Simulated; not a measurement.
# La3N: from a guess to a relaxed structure

Where does this trial cell of La3N go when cell and atoms are let free?

Program: an electronic-structure code. Level of theory: DFT PBE, scalar-relativistic, plane waves, PAW. These are calculated values, not measurements.

2 further runs of the same task are left out: 1 that didn't finish, 1 set aside as unsound or not needed.

## 1. The system as given

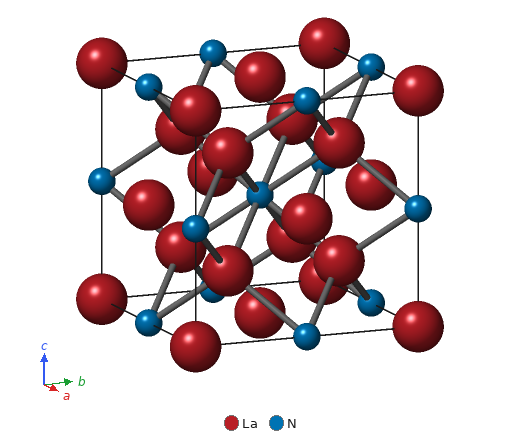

The starting structure, seen slightly off an axis (lanthanum red, nitrogen blue). Atoms on the faces are drawn again on the opposite ones. The cell drawn here is the conventional one.

Coordinates:

```
La N
1.0
     0.00000    3.55853    3.55853
     3.55853    0.00000    3.55853
     3.55853    3.55853    0.00000
La N
3 1
Direct
  0.75000 0.75000 0.75000
  0.25000 0.25000 0.25000
  0.00000 0.00000 0.00000
  0.50000 0.50000 0.50000
```

A structure generator made this guess: species swapped into a database cell of SbPd3 (Fm-3m, No. 225), with N on the Sb sites and La on the Pd sites. Lengths come from tabulated atomic sizes and are only a guess.

## 2. The guess as it stands, on a coarse mesh

The input, input.yaml:

```yaml
crystal:
  lattice:
    - [0.0, 3.5585288, 3.5585288]
    - [3.5585288, 0.0, 3.5585288]
    - [3.5585288, 3.5585288, 0.0]
  atoms:
    - { symbol: La, position: [0.75, 0.75, 0.75] }
    - { symbol: La, position: [0.25, 0.25, 0.25] }
    - { symbol: La, position: [0.0, 0.0, 0.0] }
    - { symbol: "N", position: [0.5, 0.5, 0.5] }
basis:
  ecutwfc: 420
kpoints:
  mp_grid: { grid: [4, 4, 4] }
hamiltonian:
  xc: pbe
scf:
  occupations: { method: gaussian, width: 0.1 }
  lower_state_search: "off"
output:
  forces: true
  stress: true
  eigenvalues: true
```

Command:

```
dft run input.yaml --threads 1 --pin off --max-ram 2560MiB --backend cpu --events-out ev --progress --plain --runs-dir out
```

The log of the run (excerpt; [...] marks lines left out):

```text
[...]
SCF converged after 7 iterations
Free energy (F): -19131.434031 eV
[...]
E sigma→0 (E₀):  -19131.422467 eV
Entropy (-TS):   -0.023127 eV (-5.782 meV/atom)
Fermi energy:    14.837899 eV
[...]
--- Forces (eV/Å), atoms counted from 1 ---
  atom   1  La    -0.00000000    -0.00000000    -0.00000000
  atom   2  La     0.00000000    -0.00000000     0.00000000
  atom   3  La    -0.00000000     0.00000000     0.00000000
  atom   4  N      0.00000000     0.00000000     0.00000000
[...]
--- Stress (GPa, compression-positive) ---
        1.855233       0.000000      -0.000000
       -0.000000       1.855233      -0.000000
       -0.000000       0.000000       1.855233
  P = ⅓ Tr σ = 1.8552 GPa (18.552 kbar)
--- Band table (eV; the first three rows and the last of 8) ---
  k-point 0: bands = ["-18.4834", "-17.4411", "-17.0796", "-2.6266", "-2.6266", "-2.6266", "-2.0983", "-2.0983", "-2.0983", "-0.3297", "-0.3297", "-0.3297", "2.0116", "12.0528", "12.0528", "12.0528", "12.2331", "12.2331", "14.4250", "16.3566", "16.3566", "16.3566", "16.4942"]
[...]
```

Wall time 1.3 s (1 thread of Arm Neoverse V2, shared host); peak memory 0.33 GiB.

From the probe: pressure 1.9 GPa, largest force 0.00 eV/Å, gap on this mesh none (metal). The coarse relaxation is skipped.

## 3. Full relaxation

Edit input.yaml of step 2 so:

```diff
@@ -13,3 +13,3 @@
 kpoints:
-  mp_grid: { grid: [4, 4, 4] }
+  mp_grid: { grid: [12, 12, 12] }
 hamiltonian:
@@ -18,3 +18,2 @@
   occupations: { method: gaussian, width: 0.1 }
-  lower_state_search: "off"
 output:
@@ -23 +22,10 @@
   eigenvalues: true
+  write_density: true
+  write_potential: true
+  elf: true
+  volumetric_format: npy
+relax:
+  adjacent_minimum: "off"
+  f_tol: 0.01
+  max_steps: 80
+  cell: { stress_tol: 0.05 }
```

Command:

```
dft run input.yaml --threads 1 --pin off --max-ram 2560MiB --backend cpu --events-out ev --progress --plain --runs-dir out
```

The log of the run:

```text
Warning: RAYON_NUM_THREADS=1 ignored (pool sized by the plan → 1); use --threads N
Engine: dft, aarch64-unknown-linux-gnu
Pseudopotentials: kind: paw
Pseudopotential: La, paw, valence charge 11, recommended cutoff 420 eV (normal), La.paw
Pseudopotential: N, paw, valence charge 5, recommended cutoff 420 eV (normal), N.paw
Functional definition: PBE
  parameter kappa = 0.804
  parameter beta = 0.06672455060314922
  exchange = pbe_x(kappa = kappa, mu = beta*pi^2/3)
  correlation = pbe_c(beta = beta)
Crystal: 4 atoms, lattice volume = 90.124 Å³
Basis set: ecut = 420 eV, 1807 PW (Γ), exchange–correlation on 72×72×72 points (8 copies of the dense FFT grid, shifted against one another)
Bands: 23, of which v1, the nominal top of the filled ones, is band 19 counted from 1 (18 counted from 0)
Symmetry: 48 space group operations
Space group: Fm-3m (ITA 225), of the structure as read, at distance tolerance 4.5e-5 Å
k-points: 72 of 1728
Non-local potential: La, projectors of the file, l = 0: 3, l = 1: 2, l = 2: 2, l = 3: 3
Non-local potential: N, projectors of the file, l = 0: 2, l = 1: 2, l = 2: 1
PAW form: soft (Blöchl's): semilocal exchange-correlation on the pseudo side does not see the compensation charge
PAW one-centre angular grid: La, 590 points (default); XC on 64 Gauss nodes
PAW one-centre angular grid: N, 110 points (default); XC on 64 Gauss nodes
Initial density: superposition of atomic densities (neutral atoms: chi_scale 0, normalization atom), corrected by the library's trained network
Initial wavefunctions: pseudopotential atomic-orbital guess
Functional: x = pbe(κ = 0.804, μ = 0.2195149727645171), c = pbe(β = 0.06672455060314922)
SCF iter   1: F=—  HF=-19131.339582 eV  |F-HF|=—  |Δ(HF+E_count)|=         —  Δρ=1.05e-2  dr2=2.01e-1  ethr=1.77e-3  ⟨swp⟩=4.1  Hψ=8030  notcnv=0
preconditioner: auto → Kerker (q_TF=auto, 2.363 Å⁻¹)  [metal: Δε(μ)=0.016 eV  Ē_g=11.320 eV  σ=0.100 eV  W_gap=0.09  n_scr=14 (ndim 8)  ℏωp=22.1 eV  f_vac=0.000  D(μ)=5.65/eV (n_scr^D=58)]
SCF iter   2: F=—  HF=-19131.322799 eV  |F-HF|=—  |Δ(HF+E_count)|=   1.68e-2  Δρ=7.63e-3  dr2=4.80e-2  ethr=5.28e-4  ⟨swp⟩=2.9  Hψ=3149  notcnv=0  defer=1
SCF iter   3: F=—  HF=-19131.316498 eV  |F-HF|=—  |Δ(HF+E_count)|=   6.30e-3  Δρ=2.11e-3  dr2=4.74e-3  ethr=1.26e-4  ⟨swp⟩=2.0  Hψ=2902  notcnv=0  defer=1
SCF iter   4: F=—  HF=-19131.316097 eV  |F-HF|=—  |Δ(HF+E_count)|=   4.01e-4  Δρ=3.37e-4  dr2=1.44e-4  ethr=1.25e-5  ⟨swp⟩=2.0  Hψ=2256  notcnv=0  defer=1
SCF iter   5: F=—  HF=-19131.316080 eV  |F-HF|=—  |Δ(HF+E_count)|=   1.67e-5  Δρ=1.16e-4  dr2=9.09e-6  ethr=3.80e-7  ⟨swp⟩=2.0  Hψ=2262  notcnv=0  defer=1
SCF iter   6: F=—  HF=-19131.316068 eV  |F-HF|=—  |Δ(HF+E_count)|=   1.21e-5  Δρ=1.68e-5  dr2=2.66e-7  ethr=2.39e-8  ⟨swp⟩=2.0  Hψ=2264  notcnv=0  defer=1
SCF iter   7: F=-19131.316068 eV  HF=-19131.316068 eV  |F-HF|=4.57e-9  |Δ(HF+E_count)|=   1.28e-7  Δρ=4.33e-6  dr2=1.13e-8  ethr=2.63e-10  ⟨swp⟩=11.9  Hψ=13893  notcnv=0
SCF 1 converged in 7 iterations: F = -19131.316068 eV  dr2 = 1.13e-8
relax step   1: F+E_penalty+E_count = -19131.31606817 eV  Δ(F+E_penalty+E_count) = +0.000e0 eV  max|allowed force component| = 2.776e-17 eV/Å  Δτ_max = 0.0000 Å  P = +1.770 GPa  Ω = 90.124 Å³  (7 SCF iters, dr2 threshold 1.00e-7 eV, accepted)
Crystal: 4 atoms, lattice volume = 95.230 Å³
Basis set: ecut = 420 eV, 1837 PW (Γ), exchange–correlation on 72×72×72 points (8 copies of the dense FFT grid, shifted against one another)
Initial density: handed on by an earlier stage of this run
Initial wavefunctions: those handed on with the density
iter 1 solved again at ethr=3.61e-4 eV; its pass at ethr=3.10e-3 eV (dr2=1.37e-1 eV) is discarded
SCF iter   1: F=—  HF=-19131.338334 eV  |F-HF|=—  |Δ(HF+E_count)|=         —  Δρ=8.43e-3  dr2=1.38e-1  ethr=3.61e-4  ⟨swp⟩=1.0  Hψ=12060  notcnv=0
preconditioner: auto → Kerker (q_TF=auto, 2.341 Å⁻¹)  [metal: Δε(μ)=0.006 eV  Ē_g=11.236 eV  σ=0.100 eV  W_gap=0.03  n_scr=14 (ndim 8)  ℏωp=21.5 eV  f_vac=0.000  D(μ)=6.58/eV (n_scr^D=64)]
SCF iter   2: F=—  HF=-19131.325471 eV  |F-HF|=—  |Δ(HF+E_count)|=   1.29e-2  Δρ=6.51e-3  dr2=4.28e-2  ethr=3.61e-4  ⟨swp⟩=2.6  Hψ=2519  notcnv=0
SCF iter   3: F=—  HF=-19131.320034 eV  |F-HF|=—  |Δ(HF+E_count)|=   5.44e-3  Δρ=1.89e-3  dr2=5.79e-3  ethr=1.13e-4  ⟨swp⟩=2.0  Hψ=2431  notcnv=0
SCF iter   4: F=—  HF=-19131.318499 eV  |F-HF|=—  |Δ(HF+E_count)|=   1.53e-3  Δρ=4.10e-4  dr2=3.66e-4  ethr=1.52e-5  ⟨swp⟩=2.3  Hψ=2516  notcnv=0
SCF iter   5: F=—  HF=-19131.318455 eV  |F-HF|=—  |Δ(HF+E_count)|=   4.40e-5  Δρ=9.82e-5  dr2=1.35e-5  ethr=9.64e-7  ⟨swp⟩=2.0  Hψ=1975  notcnv=0
SCF iter   6: F=—  HF=-19131.318456 eV  |F-HF|=—  |Δ(HF+E_count)|=   1.11e-6  Δρ=2.82e-5  dr2=5.87e-7  ethr=3.56e-8  ⟨swp⟩=2.1  Hψ=3002  notcnv=0
SCF iter   7: F=-19131.318457 eV  HF=-19131.318457 eV  |F-HF|=9.75e-10  |Δ(HF+E_count)|=   1.51e-7  Δρ=3.60e-6  dr2=1.15e-8  ethr=1.05e-9  ⟨swp⟩=13.1  Hψ=14814  notcnv=0
SCF 2 converged in 7 iterations: F = -19131.318457 eV  dr2 = 1.15e-8
relax step   2: F+E_penalty+E_count = -19131.31845661 eV  Δ(F+E_penalty+E_count) = -2.388e-3 eV  max|allowed force component| = 2.637e-16 eV/Å  Δτ_max = 0.0000 Å  P = -1.179 GPa  Ω = 95.230 Å³  energy of the carried Pulay correction = -3.320e-3 eV  (7 SCF iters, dr2 threshold 4.00e-7 eV, accepted)
Crystal: 4 atoms, lattice volume = 93.121 Å³
iter 1 solved again at ethr=5.70e-5 eV; its pass at ethr=3.10e-3 eV (dr2=2.16e-2 eV) is discarded
SCF iter   1: F=—  HF=-19131.331895 eV  |F-HF|=—  |Δ(HF+E_count)|=         —  Δρ=3.38e-3  dr2=2.17e-2  ethr=5.70e-5  ⟨swp⟩=1.6  Hψ=11318  notcnv=0
preconditioner: auto → Kerker (q_TF=auto, 2.350 Å⁻¹)  [metal: Δε(μ)=0.006 eV  Ē_g=11.251 eV  σ=0.100 eV  W_gap=0.03  n_scr=14 (ndim 8)  ℏωp=21.8 eV  f_vac=0.000  D(μ)=6.16/eV (n_scr^D=58)]
SCF iter   2: F=—  HF=-19131.329871 eV  |F-HF|=—  |Δ(HF+E_count)|=   2.02e-3  Δρ=2.55e-3  dr2=6.30e-3  ethr=5.70e-5  ⟨swp⟩=2.0  Hψ=2100  notcnv=0
SCF iter   3: F=—  HF=-19131.329008 eV  |F-HF|=—  |Δ(HF+E_count)|=   8.63e-4  Δρ=7.54e-4  dr2=8.38e-4  ethr=1.66e-5  ⟨swp⟩=2.0  Hψ=2585  notcnv=0
SCF iter   4: F=—  HF=-19131.328775 eV  |F-HF|=—  |Δ(HF+E_count)|=   2.33e-4  Δρ=1.70e-4  dr2=6.91e-5  ethr=2.21e-6  ⟨swp⟩=2.2  Hψ=2692  notcnv=0
SCF iter   5: F=—  HF=-19131.328756 eV  |F-HF|=—  |Δ(HF+E_count)|=   1.89e-5  Δρ=4.40e-5  dr2=1.70e-6  ethr=1.82e-7  ⟨swp⟩=2.0  Hψ=2030  notcnv=0
SCF iter   6: F=-19131.328757 eV  HF=-19131.328756 eV  |F-HF|=1.76e-8  |Δ(HF+E_count)|=   5.12e-8  Δρ=1.28e-5  dr2=1.28e-7  ethr=1.05e-9  ⟨swp⟩=13.3  Hψ=16585  notcnv=0
SCF 3 converged in 6 iterations: F = -19131.328757 eV  dr2 = 1.28e-7
  Residual-converged pass: ⟨swp⟩=1.0  Hψ=1946  notcnv=0  max |occ|·‖R‖ = 7.1e-9 eV (tolerance 1.0e-8 eV)  dr2=1.28e-7  dr2_onsite=4.32e-9  max |Δocc| = 2.2e-10
relax step   3: F+E_penalty+E_count = -19131.32875651 eV  Δ(F+E_penalty+E_count) = -1.030e-2 eV  max|allowed force component| = 2.429e-16 eV/Å  Δτ_max = 0.0000 Å  P = -0.135 GPa  Ω = 93.121 Å³  energy of the carried Pulay correction = -1.970e-3 eV  (6 SCF iters, dr2 threshold 4.00e-7 eV, accepted)
Crystal: 4 atoms, lattice volume = 92.882 Å³
iter 1 solved again at ethr=7.36e-7 eV; its pass at ethr=3.10e-3 eV (dr2=2.80e-4 eV) is discarded
SCF iter   1: F=—  HF=-19131.329065 eV  |F-HF|=—  |Δ(HF+E_count)|=         —  Δρ=3.81e-4  dr2=2.77e-4  ethr=7.36e-7  ⟨swp⟩=2.0  Hψ=11430  notcnv=0
preconditioner: auto → Kerker (q_TF=auto, 2.351 Å⁻¹)  [metal: Δε(μ)=0.023 eV  Ē_g=11.262 eV  σ=0.100 eV  W_gap=0.13  n_scr=14 (ndim 8)  ℏωp=21.8 eV  f_vac=0.000  D(μ)=6.11/eV (n_scr^D=58)]
SCF iter   2: F=—  HF=-19131.329039 eV  |F-HF|=—  |Δ(HF+E_count)|=   2.65e-5  Δρ=2.85e-4  dr2=7.75e-5  ethr=7.29e-7  ⟨swp⟩=2.0  Hψ=2095  notcnv=0
SCF iter   3: F=—  HF=-19131.329018 eV  |F-HF|=—  |Δ(HF+E_count)|=   2.12e-5  Δρ=8.71e-5  dr2=1.17e-5  ethr=2.04e-7  ⟨swp⟩=2.0  Hψ=2130  notcnv=0
SCF iter   4: F=—  HF=-19131.329013 eV  |F-HF|=—  |Δ(HF+E_count)|=   4.36e-6  Δρ=2.05e-5  dr2=9.52e-7  ethr=3.08e-8  ⟨swp⟩=2.4  Hψ=2482  notcnv=0
SCF iter   5: F=-19131.329013 eV  HF=-19131.329013 eV  |F-HF|=3.28e-9  |Δ(HF+E_count)|=   9.73e-8  Δρ=4.90e-6  dr2=2.44e-8  ethr=1.21e-10  ⟨swp⟩=8.3  Hψ=13647  notcnv=0
SCF 4 converged in 5 iterations: F = -19131.329013 eV  dr2 = 2.44e-8
relax step   4: F+E_penalty+E_count = -19131.32901324 eV  Δ(F+E_penalty+E_count) = -2.567e-4 eV  max|allowed force component| = 2.174e-16 eV/Å  Δτ_max = 0.0000 Å  P = -0.001 GPa  Ω = 92.882 Å³  energy of the carried Pulay correction = -1.816e-3 eV  (5 SCF iters, dr2 threshold 4.59e-8 eV, accepted)
Initial wavefunctions: pseudopotential atomic-orbital guess (no wavefunctions were taken with the density)
iter 1 solved again at ethr=2.85e-8 eV; its pass at ethr=3.10e-3 eV (dr2=1.08e-5 eV) is discarded
SCF iter   1: F=—  HF=-19131.331103 eV  |F-HF|=—  |Δ(HF+E_count)|=         —  Δρ=8.48e-5  dr2=2.10e-6  ethr=2.85e-8  ⟨swp⟩=5.2  Hψ=14394  notcnv=0
preconditioner: auto → Kerker (q_TF=auto, 2.351 Å⁻¹)  [metal: Δε(μ)=0.022 eV  Ē_g=11.263 eV  σ=0.100 eV  W_gap=0.13  n_scr=14 (ndim 8)  ℏωp=21.8 eV  f_vac=0.000  D(μ)=6.11/eV (n_scr^D=58)]
SCF iter   2: F=—  HF=-19131.331094 eV  |F-HF|=—  |Δ(HF+E_count)|=   9.57e-6  Δρ=4.75e-5  dr2=1.69e-6  ethr=5.52e-9  ⟨swp⟩=2.0  Hψ=2452  notcnv=0
SCF iter   3: F=—  HF=-19131.331094 eV  |F-HF|=—  |Δ(HF+E_count)|=   3.60e-7  Δρ=2.73e-5  dr2=9.50e-8  ethr=4.44e-9  ⟨swp⟩=2.0  Hψ=1988  notcnv=0
SCF iter   4: F=—  HF=-19131.331094 eV  |F-HF|=—  |Δ(HF+E_count)|=   4.45e-7  Δρ=3.48e-6  dr2=2.41e-9  ethr=2.50e-10  ⟨swp⟩=2.0  Hψ=2720  notcnv=0
SCF iter   5: F=—  HF=-19131.331094 eV  |F-HF|=—  |Δ(HF+E_count)|=   7.57e-9  Δρ=4.20e-7  dr2=2.03e-10  ethr=6.34e-12  ⟨swp⟩=2.1  Hψ=2693  notcnv=0
SCF iter   6: F=-19131.331094 eV  HF=-19131.331094 eV  |F-HF|=3.64e-12  |Δ(HF+E_count)|=  6.55e-11  Δρ=7.39e-8  dr2=6.49e-12  ethr=1.00e-12  ⟨swp⟩=7.1  Hψ=9431  notcnv=0
SCF 5 converged in 6 iterations: F = -19131.331094 eV  dr2 = 6.49e-12
relax step   5: F+E_penalty+E_count = -19131.33109450 eV  Δ(F+E_penalty+E_count) = -2.081e-3 eV  max|allowed force component| = 2.498e-16 eV/Å  Δτ_max = 0.0000 Å  P = +0.028 GPa  Ω = 92.882 Å³  stress off target by 2.78e-2 GPa  SCF on the basis re-selected at this cell (its energy is not comparable with the rows above)  (6 SCF iters)
basis re-selected at this cell: Δ(F+E_penalty+E_count) = -2.081e-3 eV, ΔP = +0.029 GPa vs the last step (what re-selecting the basis moved, of the pressure what is left beyond the Pulay correction that the steps carried, after the strain that the cell walked since its last selection, with what the two solves' SCF thresholds leave and, on support functions, any second-order correction that the steps lacked; it is no measure of the basis error at this ecutwfc). This SCF's stress stands 2.78e-2 GPa from its target on what of the cell is left free (relax.cell.stress_tol is 5.00e-2 GPa) and its largest allowed force component is 2.50e-16 eV/Å (relax.f_tol is 1.00e-2 eV/Å): within both
SCF converged after 6 iterations
Free energy (F): -19131.331094 eV
Harris-Foulkes:  -19131.331094 eV  (|F-HF|=3.64e-12)
Internal energy: -19131.300547 eV  (E = F + TS)
E sigma→0 (E₀):  -19131.315821 eV
Entropy (-TS):   -0.030548 eV (-7.637 meV/atom)
Fermi energy:    14.216453 eV
--- Per-component energies (eV) ---
  E_band       = 7.004196
  E_kinetic    = 717.675684
  E_local      = -874.359801  (includes V_loc(G=0)·N_el)
  E_nonlocal   = 333.461939
  E_hartree    = 281.186031
  E_xc         = -482.230366
  E_vxc        = -525.147324  (∫ρ·V_xc dr)
  E_paw        = -16375.827232  (= ΣΔE_a)
  E_vpaw       = -206.998450  (= ΣTr[D̂ρ^β])
  E_aug_tail   = 0.000080  (compensation charges beyond the density's cutoff)
  E_ewald      = -2731.206882
  E_smearing   = -0.030548  (= −TS)
  E_closure    = 0.000000  (closes the sum)
  Σ components = -19131.331094   (vs F -19131.331094, Δ=0.00e0)
--- Forces (eV/Å), atoms counted from 1 ---
  atom   1  La     0.00000000     0.00000000    -0.00000000
  atom   2  La    -0.00000000    -0.00000000    -0.00000000
  atom   3  La    -0.00000000     0.00000000    -0.00000000
  atom   4  N      0.00000000     0.00000000     0.00000000
  max |Σ_I F_I| component: 3.70e-17 eV/Å
--- Stress (GPa, compression-positive) ---
        0.027827       0.000000       0.000000
        0.000000       0.027827       0.000000
        0.000000       0.000000       0.027827
  P = ⅓ Tr σ = 0.0278 GPa (0.278 kbar)
--- Band table (eV; the first three rows and the last of 72) ---
  k-point 0: bands = ["-18.9310", "-17.9843", "-17.6529", "-3.0702", "-3.0702", "-3.0702", "-2.5566", "-2.5566", "-2.5566", "-0.9119", "-0.9119", "-0.9119", "1.6121", "11.6553", "11.6553", "11.6553", "11.8596", "11.8596", "13.7373", "15.8613", "15.8613", "15.8613", "15.9410"]
  k-point 1: bands = ["-18.9141", "-17.9901", "-17.6680", "-3.1556", "-3.1161", "-3.1161", "-2.5096", "-2.5096", "-2.4156", "-0.9742", "-0.9095", "-0.9095", "1.6439", "11.5045", "11.5045", "11.5661", "12.1145", "12.1145", "13.9639", "15.6719", "15.6719", "15.6931", "15.8690"]
  k-point 2: bands = ["-18.8652", "-18.0076", "-17.7108", "-3.2737", "-3.2136", "-3.2136", "-2.4104", "-2.4104", "-2.1570", "-1.1178", "-0.9011", "-0.9011", "1.7113", "11.3720", "11.3720", "11.4657", "12.5467", "12.5467", "14.3872", "15.2363", "15.3932", "15.3932", "15.8908"]
  k-point 71: bands = ["-18.3282", "-18.1606", "-18.1606", "-3.9962", "-3.2923", "-3.2923", "-2.5999", "-1.5282", "-1.4883", "-1.0273", "-1.0273", "-0.9472", "1.8748", "11.6604", "11.6604", "11.8190", "13.5787", "13.5787", "13.9251", "14.1662", "14.6036", "14.8129", "14.8129"]
--- Relaxed structure (4 steps of the walk, 4 accepted, 1 SCFs on fresh bases) ---
  F+E_penalty+E_count = -19131.33109450 eV   max|allowed force component| = 2.498e-16 eV/Å   (the final SCF, on the basis selected at the relaxed cell)
  cell:  # Å, volume = 92.8823 Å³
    - [-6.623983585327354e-34, 3.59446578081413, 3.59446578081413]
    - [3.59446578081413, -2.9616850515574737e-34, 3.59446578081413]
    - [3.59446578081413, 3.59446578081413, -1.3693812338406892e-34]
  atoms:
    - { symbol: La, position: [0.7499999999999999, 0.7499999999999999, 0.7499999999999999] }
    - { symbol: La, position: [0.24999999999999997, 0.24999999999999997, 0.24999999999999997] }
    - { symbol: La, position: [1.5299283943153185e-33, -1.2674866473901751e-33, -8.793432189856764e-34] }
    - { symbol: N, position: [0.49999999999999994, 0.49999999999999994, 0.49999999999999994] }
```

Wall time 49 s (1 thread of Arm Neoverse V2, shared host); peak memory 0.45 GiB.

The steps of the relaxation:

| step | E - E(step 1) (eV/cell) | largest force component (eV/Å) | pressure (GPa) | volume (Å³) |
| --- | --- | --- | --- | --- |
| 1 | 0.0000 | 0.0000 | 1.77 | 90.12 |
| 2 | -0.0024 | 0.0000 | -1.18 | 95.23 |
| 3 | -0.0127 | 0.0000 | -0.14 | 93.12 |
| 4 | -0.0129 | 0.0000 | 0.00 | 92.88 |
| 5 | -0.0150 | 0.0000 | 0.03 | 92.88 |

Step 1 is the start. Step 5 repeats the geometry before it on a plane-wave basis chosen anew for that cell, so its energy need not be comparable with the rows above.

Lengths and angles in the start's conventional setting:

|  | before | after | change |
| --- | --- | --- | --- |
| a (Å) | 7.117 | 7.189 | +1.0 % |
| b (Å) | 7.117 | 7.189 | +1.0 % |
| c (Å) | 7.117 | 7.189 | +1.0 % |
| volume (Å³/atom) | 22.53 | 23.22 | +3.1 % |
| shortest distance (Å) | 3.082 | 3.113 | +1.0 % |
| space group (0.01 Å) | Fm-3m | Fm-3m | same |

Forces and stress were held to the start's 48 operations: a distortion of lower symmetry was not tested.

The maps below are laid out on this run's own conventional cell (a, b, c = 7.189, 7.189, 7.189 Å).

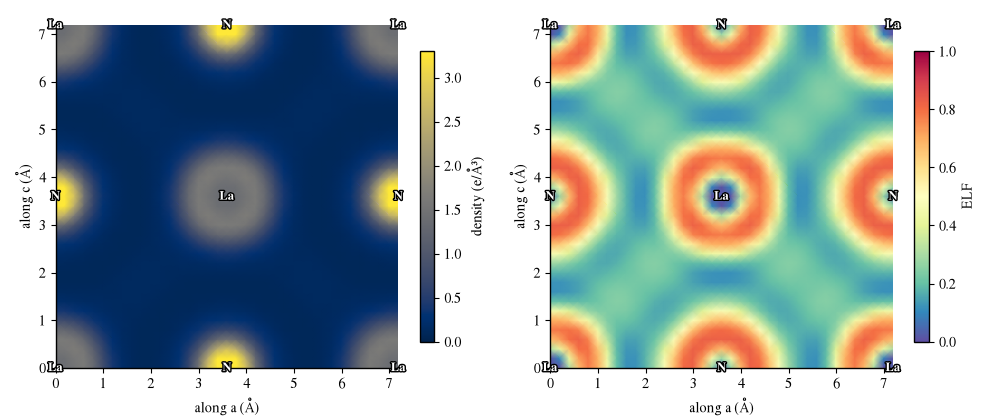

Density (left) and ELF (right) in a lattice plane of the grid's cell (edges 7.19 and 7.19 Å, at 0.000 of the third edge), which holds La and N. Only atoms in the plane are labelled. Both are smooth fields of the valence electrons: close to the nuclei they are not physical.

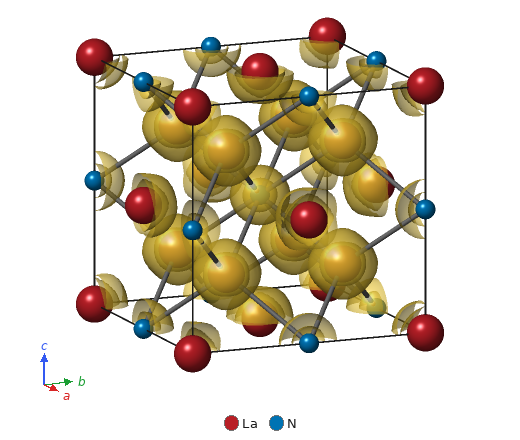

Surface of ELF = 0.77, drawn in one cell.

Maxima of ELF outside the ion cores: 0.83 in the shell around N, 0.7 Å from N.

(Part 1 of 2 ends here.)
